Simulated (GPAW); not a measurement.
# VPbO3 (Pm-3m): the V K absorption edge, part 2 of 3

Aim: the near-edge shape at the V K edge of VPbO3 (Pm-3m), and what the core hole does to it.

GPAW 26.7.0; X-ray absorption from dipole matrix elements to empty bands, plane-wave PAW LDA+U.

So far. Step 3 (Spectrum without a core hole, V atom 2): Main maxima below 30 eV (height): 4.0 eV (0.34), 13.2 eV (2.52), 20.2 eV (3.19) and 27.7 eV (2.65). A K edge sees empty p states. The first eV above the zero hold little dipole weight, as the lowest empty bands are of d character; the main edge, of 4p character, rises through 0.6 near 10 eV above the zero. Step 4 (Supercell without a hole, the energy reference): The time allowed ran out, so this step gives no result.

### Step 5. Spectrum with XCH, V atom 2

The holes are 6.8 Å apart. In GPAW the data set carries the hole's charge, so charge=0 means a charged cell and charge=-1 a neutral one. The excited electron is kept in the cell, where it fills the lowest empty states and screens the hole. After the field has converged, empty bands are computed with the density fixed and the dipole matrix elements are summed.

File xas.py:

```python
import numpy as np
from ase import Atoms
from ase.parallel import parprint, paropen
from gpaw import GPAW, PW, FermiDirac, Mixer, MixerDif, setup_paths
from gpaw.test import gen
setup_paths.insert(0, '.')
gen('V', name='fch1s', xcname='LDA', corehole=(1, 0, 1), write_xml=True)
from gpaw.mpi import world
world.barrier()

atoms = Atoms('Pb4V4O12',
    cell=[[3.932572, 3.932572, 3.932572],
     [-3.932572, 3.932572, -3.932572],
     [-3.932572, -3.932572, 3.932572]],
    scaled_positions=[[0, 0, 0],
     [0, 0.5, 0.5],
     [0.5, 0, 0.5],
     [0.5, 0.5, 0],
     [0.5, 0, 0],
     [0.5, 0.5, 0.5],
     [0, 0, 0.5],
     [0, 0.5, 0],
     [0.25, 0.75, 0],
     [0.25, 0.25, 0.5],
     [0.75, 0.75, 0.5],
     [0.75, 0.25, 0],
     [0.25, 0, 0.75],
     [0.25, 0.5, 0.25],
     [0.75, 0, 0.25],
     [0.75, 0.5, 0.75],
     [0.5, 0.25, 0.25],
     [0.5, 0.75, 0.75],
     [0, 0.25, 0.75],
     [0, 0.75, 0.25]],
    magmoms=[0.0, 0.0, 0.0, 0.0, 2.0, 2.0, 2.0, 2.0, 0.0, 0.0, 0.0, 0.0, 0.0, 0.0, 0.0, 0.0, 0.0, 0.0, 0.0, 0.0],
    pbc=True)
atoms.calc = calc = GPAW(legacy_gpaw=True, mode=PW(500), xc='LDA', setups={'V': ':d,3.3', 4: 'fch1s:d,3.3'},
    kpts={'size': (5, 5, 5), 'gamma': True}, occupations=FermiDirac(0.1),
    charge=-1, mixer=MixerDif(0.05, 8, 50), maxiter=150,
    convergence={'density': 0.0001}, txt='scf.txt')
energy = atoms.get_potential_energy() + calc.get_reference_energy()
ef = calc.get_fermi_level()
out = dict(energy=energy, fermi=ef, forces=atoms.get_forces().tolist(), magmoms=atoms.get_magnetic_moments().tolist())
parprint(f'all-electron energy {energy:.4f} eV, Fermi level {ef:.4f} eV')
ev = np.array([[calc.get_eigenvalues(k, s) for k in range(len(calc.get_ibz_k_points()))] for s in range(calc.get_number_of_spins())])
out['homo'], out['lumo'], out['counts'] = ev[ev < ef].max(), ev[ev > ef].min(), sorted(set((ev < ef).sum((0, 2)).tolist()))
out['filled'] = (ev[:, 0] < ef).sum(1).tolist()

from ase.units import Ha
from gpaw.xas import dipole_matrix_elements
nb = int(calc.get_number_of_electrons() / 2) + 167
top, nb = nb, nb + 8 + nb // 12
nscf = calc.fixed_density(kpts={'size': (5, 5, 5), 'gamma': True}, nbands=nb,
    convergence={'bands': top, 'eigenstates': 1e-5}, maxiter=60, txt='nscf.txt')
cell = atoms.cell.array
ops = [cell.T @ U.T @ np.linalg.inv(cell.T) for U in nscf.wfs.kd.symmetry.op_scc]
E = np.arange(-6, 34, 0.1)
fwhm = np.interp(E, [4, 25], [1.01, 3.5])
Y, X, zero, highest = 0, 0, 1e9, 1e9
for spin in range(nscf.get_number_of_spins()):
    wfs = nscf.wfs
    A = dipole_matrix_elements(wfs.setups[4])
    eps = np.zeros((wfs.kd.nibzkpts, nb))
    d = np.zeros((3, A.shape[1], wfs.kd.nibzkpts, nb), complex)
    for kpt in wfs.kpt_u:
        if kpt.s == spin and 4 in kpt.P_ani:
            eps[kpt.k] = kpt.eps_n * Ha
            d[:, :, kpt.k] = (kpt.weight * wfs.nspins / 2) ** 0.5 * np.inner(A, kpt.P_ani[4])
    world.sum(eps)
    world.sum(d)
    T = np.einsum('amkn,bmkn->abkn', d, d.conj()).real
    T = sum(np.einsum('ai,ijkn,bj->abkn', R, T, R) for R in ops) / len(ops)
    empty = eps > ef
    zero, highest = min(zero, eps[empty].min()), min(highest, eps[:, top - 1].min())
    lines = [(eps, T, empty)] if spin == 0 else lines + [(eps, T, empty)]
for eps, T, empty in lines:
    f = np.einsum('aakn->akn', T).reshape(3, -1)
    x = eps.ravel() - zero
    w = np.interp(x, E, fwhm) / 2.35482
    g = np.exp(-0.5 * ((E[:, None] - x) / w) ** 2) / (w * (2 * np.pi) ** 0.5)
    Y = Y + (f * empty.ravel()) @ g.T
    X = X + (f * ~empty.ravel()) @ g.T
out.update(E=E.round(2).tolist(), xas=Y.tolist(), xes=X.tolist(), zero=zero, valid=highest - zero, nk=len(eps), nb=nb)
for i in range(0, len(E), 10):
    parprint(f'{E[i]:7.2f}', *(f'{v:10.3e}' for v in Y[:, i]))
import json
with paropen('out.json', 'w') as f:
    json.dump(out, f)
```

Started as:

```console
> OMP_NUM_THREADS=1 mpirun -n 4 gpaw python xas.py
```

Numbers of over 12 decimals in the logs are rounded to 6 here.

The program printed:

```text
Input parameters:
  charge: -1
  convergence: {density: 0.0001}
  kpts: {gamma: True,
         size: (5, 5, 5)}
  maxiter: 150
  mixer: {backend: pulay,
          beta: 0.05,
          method: difference,
          nmaxold: 8,
          weight: 50}
  mode: {ecut: 500.0,
         name: pw}
  occupations: {fixmagmom: False,
                name: fermi-dirac,
                width: 0.1}
  setups: {4: fch1s:d,3.3,
           V: :d,3.3}

Initialize ...

[... PAW data sets ...]

Reference energy: -2389805.695605  # eV

Spin-polarized calculation.
Initial magnetic moment: 8.000000

[... convergence settings ...]
Symmetries present (total): 12
  [... symmetry matrices ...]

125 k-points: 5 x 5 x 5 Monkhorst-Pack grid
19 k-points in the irreducible part of the Brillouin zone
       k-points in crystal coordinates                weights
   0:     0.00000000    0.00000000    0.00000000          1/125
   1:     0.00000000    0.20000000    0.00000000          6/125
   2:     0.00000000    0.40000000   -0.20000000          6/125
   3:     0.00000000    0.40000000    0.00000000          6/125
   4:     0.00000000    0.40000000    0.40000000          6/125
   5:     0.20000000   -0.40000000   -0.40000000          2/125
   6:     0.20000000    0.00000000    0.00000000          6/125
   7:     0.20000000    0.20000000   -0.20000000          6/125
   8:     0.20000000    0.20000000    0.00000000         12/125
   9:     0.20000000    0.40000000   -0.20000000         12/125
          ...
  18:     0.40000000    0.40000000    0.40000000          6/125

Wave functions: Plane wave expansion
  Cutoff energy: 500.000 eV
  Number of coefficients (min, max): 6099, 6192
  Pulay-stress correction: 0.000000 eV/Ang^3 (de/decut=0.000000)
  Using FFTW library
  Wavefunction extrapolation:
    Improved wavefunction reuse through dual PAW basis

Occupation numbers: Fermi-Dirac:
  width: 0.1000  # eV

Eigensolver
   Davidson(niter=2)

Densities:
  Coarse grid: 36*36*36 grid
  Fine grid: 72*72*72 grid
  Total Charge: 0.000000

Density mixing:
  Method: difference
  Backend: pulay
  Linear mixing parameter: 0.05
  old densities: 8
  Width of damping distribution: 1.1
  Damping of long wavelength oscillations: 50

[... Hamiltonian set-up ...]
Number of atoms: 20
Number of atomic orbitals: 136
Number of bands in calculation: 118
Number of valence electrons: 181
Bands to converge: occupied

... initialized

Initializing position-dependent things.

Density initialized from atomic densities
Creating initial wave functions:
  118 bands from LCAO basis set

              O         O
               O  Pb     O
         O  O V    O    V
             O      Pb

       O    V O
        Pb     O  Pb
         O    V

Atomic positions and initial magnetic moments

Positions:
   0 Pb     0.000000    0.000000    0.000000    ( 0.0000,  0.0000,  0.0000)
   1 Pb    -3.932572    0.000000    0.000000    ( 0.0000,  0.0000,  0.0000)
   2 Pb     0.000000    0.000000    3.932572    ( 0.0000,  0.0000,  0.0000)
   3 Pb     0.000000    3.932572    0.000000    ( 0.0000,  0.0000,  0.0000)
   4 V      1.966286    1.966286    1.966286    ( 0.0000,  0.0000,  2.0000)
   5 V     -1.966286    1.966286    1.966286    ( 0.0000,  0.0000,  2.0000)
   6 V     -1.966286   -1.966286    1.966286    ( 0.0000,  0.0000,  2.0000)
[...]
17 O     -3.932572    1.966286    1.966286    ( 0.0000,  0.0000,  0.0000)
  18 O     -3.932572   -1.966286    1.966286    ( 0.0000,  0.0000,  0.0000)
  19 O     -3.932572    1.966286   -1.966286    ( 0.0000,  0.0000,  0.0000)

Unit cell:
           periodic     x           y           z      points  spacing
  1. axis:    yes    3.932572    3.932572    3.932572    36     0.1545
  2. axis:    yes   -3.932572    3.932572   -3.932572    36     0.1545
  3. axis:    yes   -3.932572   -3.932572    3.932572    36     0.1545

[...]
1 Pb ( 0.000000,  0.000000, -0.010450)
   2 Pb ( 0.000000,  0.000000, -0.010450)
   3 Pb ( 0.000000,  0.000000, -0.010450)
   4 V  ( 0.000000,  0.000000,  2.573330)
   5 V  ( 0.000000,  0.000000,  0.939828)
   6 V  ( 0.000000,  0.000000,  0.939828)
   7 V  ( 0.000000,  0.000000,  0.939828)
   8 O  ( 0.000000,  0.000000, -0.041360)
   9 O  ( 0.000000,  0.000000, -0.033438)
  10 O  ( 0.000000,  0.000000, -0.033438)
  11 O  ( 0.000000,  0.000000, -0.041360)
  12 O  ( 0.000000,  0.000000, -0.041360)
  13 O  ( 0.000000,  0.000000, -0.033438)
  14 O  ( 0.000000,  0.000000, -0.041360)
  15 O  ( 0.000000,  0.000000, -0.033438)
  16 O  ( 0.000000,  0.000000, -0.041360)
  17 O  ( 0.000000,  0.000000, -0.041360)
  18 O  ( 0.000000,  0.000000, -0.033438)
  19 O  ( 0.000000,  0.000000, -0.033438)

Energy contributions relative to reference atoms: (reference = -2389805.695605)

Kinetic:        +79.400447
Potential:      -97.569456
External:        +0.000000
XC:            -166.632301
Entropy (-ST):   -0.155596
Local:           -0.327812
SIC:             +0.000000
--------------------------
Free energy:   -185.284717
Extrapolated:  -185.206919

Spin contamination: 7.078207 electrons
Showing only first 2 kpts
                      Up                     Down
 Kpt  Band  Eigenvalues  Occupancy  Eigenvalues  Occupancy
  0    88      6.27259    0.99576      8.40569    0.00000
  0    89      6.27259    0.99576      8.40572    0.00000
  0    90      6.27259    0.99576      8.40572    0.00000
  0    91      6.91784    0.27024      9.48674    0.00000

  1    88      6.16260    0.99858      8.53230    0.00000
  1    89      6.16468    0.99856      8.55869    0.00000
  1    90      6.22836    0.99727      8.67861    0.00000
  1    91      6.74581    0.67412      9.31251    0.00000

Fermi level: 6.81850

No gap
No difference between direct/indirect transitions

Forces in eV/Ang:
  0 Pb    0.00000    0.00000    0.00000
  1 Pb    0.00000    0.00000    0.00000
  2 Pb    0.00000    0.00000    0.00000
  3 Pb    0.00000    0.00000   -0.00000
  4 V     0.00000   -0.00000    0.00000
  5 V    -0.00000   -0.00000   -0.00000
  6 V     0.00000   -0.00000    0.00000
[...]
17 O     1.08943   -0.00000   -0.00000
 18 O     0.00000    0.00000   -0.00000
 19 O     0.00000   -0.00000    0.00000
Scalar-relativistic atomic LDA calculation for V (Vanadium, Z=23)
Core hole in 1s state (1s occupation: 1.0)
600 radial gridpoints.
|------------------------------------------------|
|------------------------------------------------|
[... the atom generator's iteration count ...]

Energy contributions:
-------------------------
Kinetic:     +750.608739
XC:           -36.844539
Potential:  -1459.196966
-------------------------
Total:       -745.432766

state      eigenvalue         ekin         rmax
-----------------------------------------------
1s^1.0 :  -206.473911   263.557363        0.043
2s^2.0 :   -24.503819    48.632019        0.249
2p^6.0 :   -21.271079    48.400814        0.199
3s^2.0 :    -3.276604    10.610277        0.785
3p^6.0 :    -2.317330     9.448682        0.792
3d^3.0 :    -0.719610     6.168524        0.788
4s^2.0 :    -0.480533     1.482120        2.397
4p^0.0 :    -0.308007     1.047701        2.838
-----------------------------------------------
(units: Bohr and Hartree)

Generating PAW setup
Kinetic energy of the core from tauc = 654.938161
Cutoffs:
rc(s)=2.370
rc(p)=2.420
rc(d)=2.210
rc(vbar)=2.310
rc(comp)=2.240
rc(nct)=2.420

Kinetic energy of the core states: 651.226283
Charge: 1.0
Core electrons: 9.0
Valence electrons: 13.0
Pseudo-core charge: 0.000000
Shape function alpha=1.993
Pseudo-electron charge 3.988758
state    eigenvalue         norm
--------------------------------
3s(2) :    -3.276604     0.174624
4s(2) :    -0.480533     1.042241
3p(6) :    -2.317330     0.114792
4p(0) :    -0.308007     0.997174
3d(3) :    -0.719610     0.288758
*d    :     0.280390
--------------------------------

Diagonalizing with gridspacing h=0.050

state   all-electron     PAW
-------------------------------
3s:      -3.276604    -3.276952
3p:      -2.317330    -2.318136
3d:      -0.719610    -0.720213
*f:                   -0.024991
-------------------------------
all-electron energy -2389990.9025 eV, Fermi level 6.8185 eV
  -6.00  2.927e-52  2.927e-52  2.927e-52
  -5.00  3.285e-39  3.285e-39  3.285e-39
  -4.00  1.619e-28  1.619e-28  1.619e-28
  -3.00  3.527e-20  3.527e-20  3.527e-20
  -2.00  3.438e-14  3.438e-14  3.438e-14
  -1.00  1.529e-10  1.529e-10  1.529e-10
  -0.00  3.243e-09  3.243e-09  3.243e-09
[...]
31.00  9.812e-07  9.812e-07  9.812e-07
  32.00  8.815e-07  8.815e-07  8.815e-07
  33.00  8.345e-07  8.345e-07  8.345e-07
[key lines of the parts left out:]
Converged after 44 iterations.
Dipole moment: (0.000000, 0.000000, -0.000000) |e|*Ang
```

Elapsed: 39 min, on 4 MPI ranks of Arm Neoverse N1, shared host; peak memory 1.2 GiB.

The V K spectrum, V atom 2, excited-electron core hole (neutral cell) (energy from the lowest empty level; intensity scaled to a mean of 1 over the first 20 eV):

| E (eV) | intensity |
| --- | --- |
| -2.0 | 0.00 |
| -0.5 | 0.00 |
| 1.0 | 0.02 |
| 2.5 | 0.18 |
| 4.0 | 0.40 |
| 5.5 | 0.14 |
| 7.0 | 0.01 |
| 8.5 | 0.00 |
| 10.0 | 0.12 |
| 11.5 | 1.03 |
| 13.0 | 2.39 |
| 14.5 | 2.61 |
| 16.0 | 1.42 |
| 17.5 | 1.71 |
| 19.0 | 2.78 |
| 20.5 | 3.37 |
| 22.0 | 2.80 |
| 23.5 | 1.75 |
| 25.0 | 1.58 |
| 26.5 | 2.21 |
| 28.0 | 2.70 |
| 29.5 | 2.41 |
| 31.0 | 1.86 |

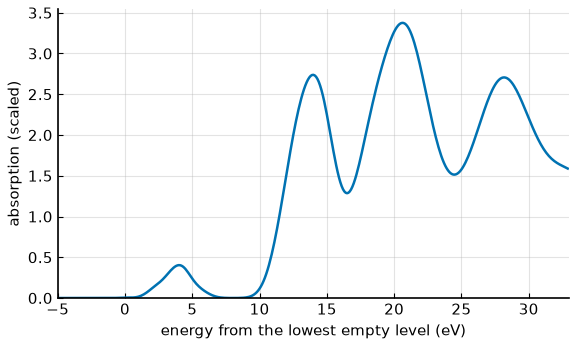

The V K edge, V atom 2, excited-electron core hole (neutral cell): main maxima at 14.0, 20.6 and 28.2 eV.

Main maxima below 30 eV (height): 4.0 eV (0.40), 14.0 eV (2.74), 20.6 eV (3.38) and 28.2 eV (2.71). A K edge sees empty p states. The first eV above the zero hold little dipole weight, as the lowest empty bands are of d character; the main edge, of 4p character, rises through 0.6 near 11 eV above the zero.

### Step 6. Reference energy of the cell

The cell and mesh change for the next run, so it gets a reference energy of its own.

File scf.py:

```python
import numpy as np
from ase import Atoms
from ase.parallel import parprint, paropen
from gpaw import GPAW, PW, FermiDirac, Mixer, MixerDif, setup_paths
from gpaw.test import gen
setup_paths.insert(0, '.')
gen('V', name='nch1s', xcname='LDA', corehole=(1, 0, 0), write_xml=True)
from gpaw.mpi import world
world.barrier()

atoms = Atoms('PbVO3',
    cell=[[3.932572, 0, 0],
     [0, 3.932572, 0],
     [0, 0, 3.932572]],
    scaled_positions=[[0, 0, 0],
     [0.5, 0.5, 0.5],
     [0.5, 0, 0.5],
     [0.5, 0.5, 0],
     [0, 0.5, 0.5]],
    magmoms=[0.0, 2.0, 0.0, 0.0, 0.0],
    pbc=True)
atoms.calc = calc = GPAW(legacy_gpaw=True, mode=PW(500), xc='LDA', setups={'V': ':d,3.3', 1: 'nch1s:d,3.3'},
    kpts={'size': (6, 6, 6), 'gamma': True}, occupations=FermiDirac(0.1),
    charge=0, mixer=MixerDif(0.05, 8, 50), maxiter=150,
    convergence={'density': 0.0001}, txt='scf.txt')
energy = atoms.get_potential_energy() + calc.get_reference_energy()
ef = calc.get_fermi_level()
out = dict(energy=energy, fermi=ef, forces=atoms.get_forces().tolist(), magmoms=atoms.get_magnetic_moments().tolist())
parprint(f'all-electron energy {energy:.4f} eV, Fermi level {ef:.4f} eV')
ev = np.array([[calc.get_eigenvalues(k, s) for k in range(len(calc.get_ibz_k_points()))] for s in range(calc.get_number_of_spins())])
out['homo'], out['lumo'], out['counts'] = ev[ev < ef].max(), ev[ev > ef].min(), sorted(set((ev < ef).sum((0, 2)).tolist()))
out['filled'] = (ev[:, 0] < ef).sum(1).tolist()
import json
with paropen('out.json', 'w') as f:
    json.dump(out, f)
```

Started as:

```console
> OMP_NUM_THREADS=1 mpirun -n 4 gpaw python scf.py
```

The program printed:

```text
Input parameters:
  convergence: {density: 0.0001}
  kpts: {gamma: True,
         size: (6, 6, 6)}
  maxiter: 150
  mixer: {backend: pulay,
          beta: 0.05,
          method: difference,
          nmaxold: 8,
          weight: 50}
  mode: {ecut: 500.0,
         name: pw}
  occupations: {fixmagmom: False,
                name: fermi-dirac,
                width: 0.1}
  setups: {1: nch1s:d,3.3,
           V: :d,3.3}
[...]
4s(2) :    -0.178072     1.003464
3p(6) :    -1.615533     0.171625
4p(0) :    -0.056085     0.989693
3d(3) :    -0.197746     0.439587
*d    :     0.802254
--------------------------------

Diagonalizing with gridspacing h=0.050

state   all-electron     PAW
-------------------------------
3s:      -2.565793    -2.566150
3p:      -1.615533    -1.616425
3d:      -0.197746    -0.198316
*f:                    0.067119
-------------------------------
all-electron energy -598859.2188 eV, Fermi level 7.6380 eV
[key lines of the parts left out:]
Converged after 18 iterations.
Dipole moment: (0.000000, -0.000000, -0.000000) |e|*Ang
Free energy:    -36.990567
Fermi level: 7.63801
```

Run time: 30 s. Hardware: 4 MPI ranks; peak memory 0.24 GiB.

(Continued in part 3 of 3.)

[Banner, clock and machine lines of the logs are left out without a mark of their own.]

[Logs are printed without paths, hosts, clocks, repeated set-up lines and the standing remarks that a program may print on its own settings, such as how far it seeks lower states.]

[Hosts, paths, dates, database ids (printed as entryN), source tags and the programs' standing remarks are cut or masked in the printed files.]

[Lists of maxima count a maximum above −3 eV only where it reaches 4 % of the highest in the window and stands out from its surroundings by 2 % of it (1.5 % where it reaches 55 %); shoulders and weaker maxima are passed over, and of the rest the first, up to two pre-edge ones and the few strongest are named.]
